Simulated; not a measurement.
Ge4S (slab)

```
Ge S
1.0
     4.07405    0.00000    0.00000
     0.00000    4.07405    0.00000
     0.00000    0.00000   19.85576
Ge S
4 1
Direct
  0.00000 0.50000 0.20145
  0.00000 0.00000 0.27400
  0.50000 0.00000 0.34937
  0.50000 0.50000 0.42082
  0.75000 0.50000 0.51183
```

Not relaxed (largest force 0.7 eV/Å); PAW files of the earlier set (soft_1).

All numbers below come from an electronic-structure code, DFT PBE, scalar-relativistic, plane waves, PAW.

In a PAW calculation such maps are meaningful between the atoms, not at the nuclei.

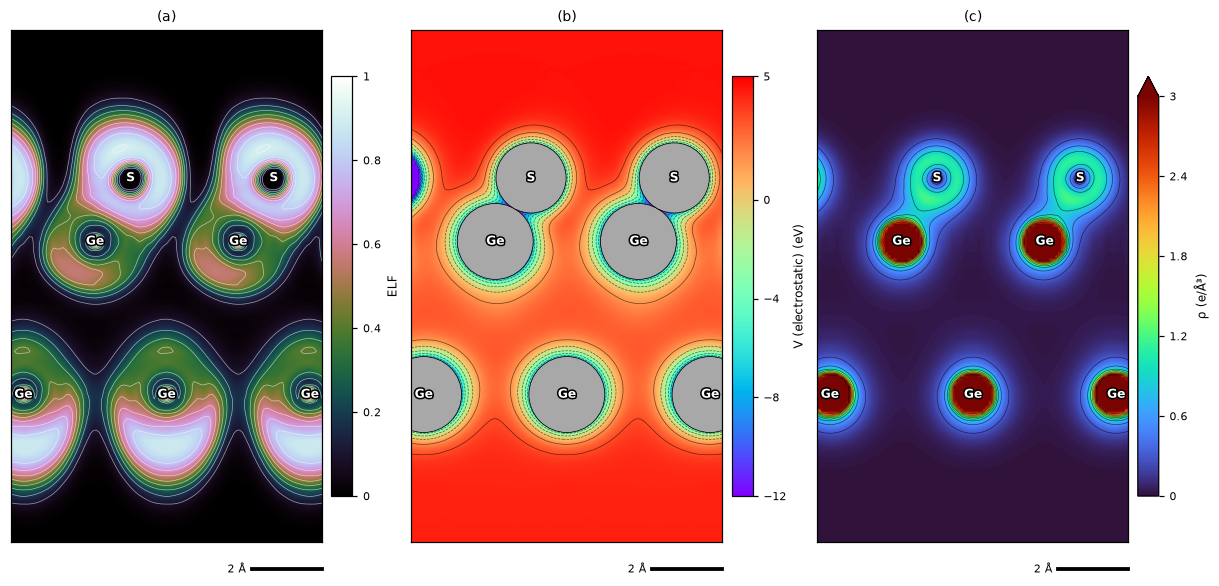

Figure 1. (a) electron localisation function; (b) electrostatic potential (local pseudopotential plus Hartree) felt by an electron; (c) valence charge density (pseudo) on the (010) plane of the calculation cell, a cut from vacuum to vacuum. Grey discs cover the atomic cores in the potential map.

### What do the fields say about this system?

- The section cuts through Ge and S sites.
- Ge–S (2.07 Å): ρ at the midpoint is about 0.91 e/Å³; the ELF peaks at about 0.80 in the valence shell of S, 0.8 Å from its nucleus, and is about 0.75 at the midpoint.
- The density dies away to nearly zero in the vacuum.
- The ELF also peaks beside Ge and S, away from the bonds: lone-pair regions.
- The features right at Ge lie inside the PAW spheres, where the map follows smoothed inner orbitals and isn't to be read closely.
- Outside the cores the potential energy rises away from the atoms and is highest in the vacuum; its zero is arbitrary.

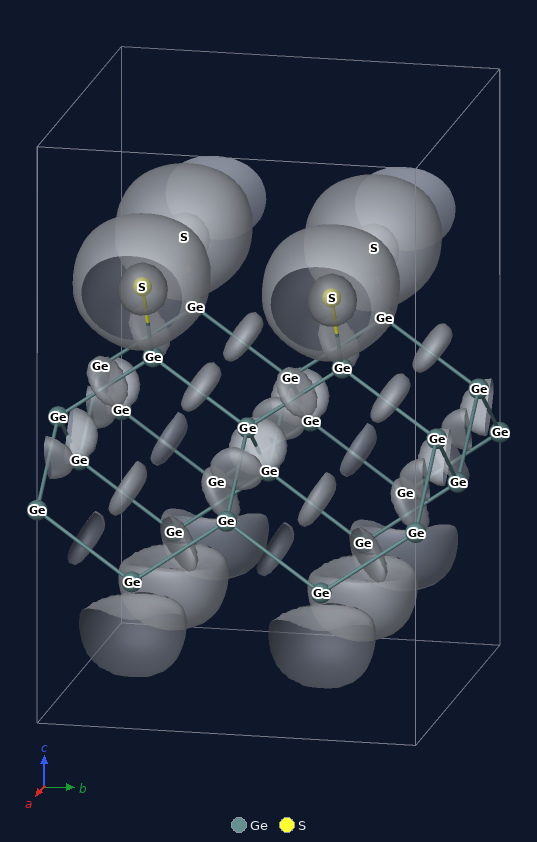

Figure 2. Isosurface of the ELF at 0.65 (grey), seen slightly off an axis. Core shells and regions of very low density are left out. Sticks mark near contacts.

### Identify the bonds, lone pairs and shells in this picture.

The ELF exceeds this value in six regions between bonded Ge–Ge atoms, one region on S in which the atom's valence shell and bonds are merged and one lobe on Ge, pointing away from the bonds (lone pairs), counted in one cell of 5 atoms. Counts are for one cell; the picture repeats the cell along the surface. Profiles from the grid: Ge–Ge (2.48 Å): the ELF peaks at about 0.75 between the atoms.

### Does the calculation make it a metal, or give it a gap?

It is gapless in this calculation (a metal or semimetal).

A run of the PBE relaxation behind this (5 atoms in its input) took 32 s (wall time) on 2 threads of Arm Neoverse V1, with a peak memory of 0.56 GiB. Command: `dft run input.yaml --threads 2 --pin off --max-ram 6144MiB --backend cpu --events-out ev --progress --plain --runs-dir out`. The host was shared with other jobs. The program was a development build.
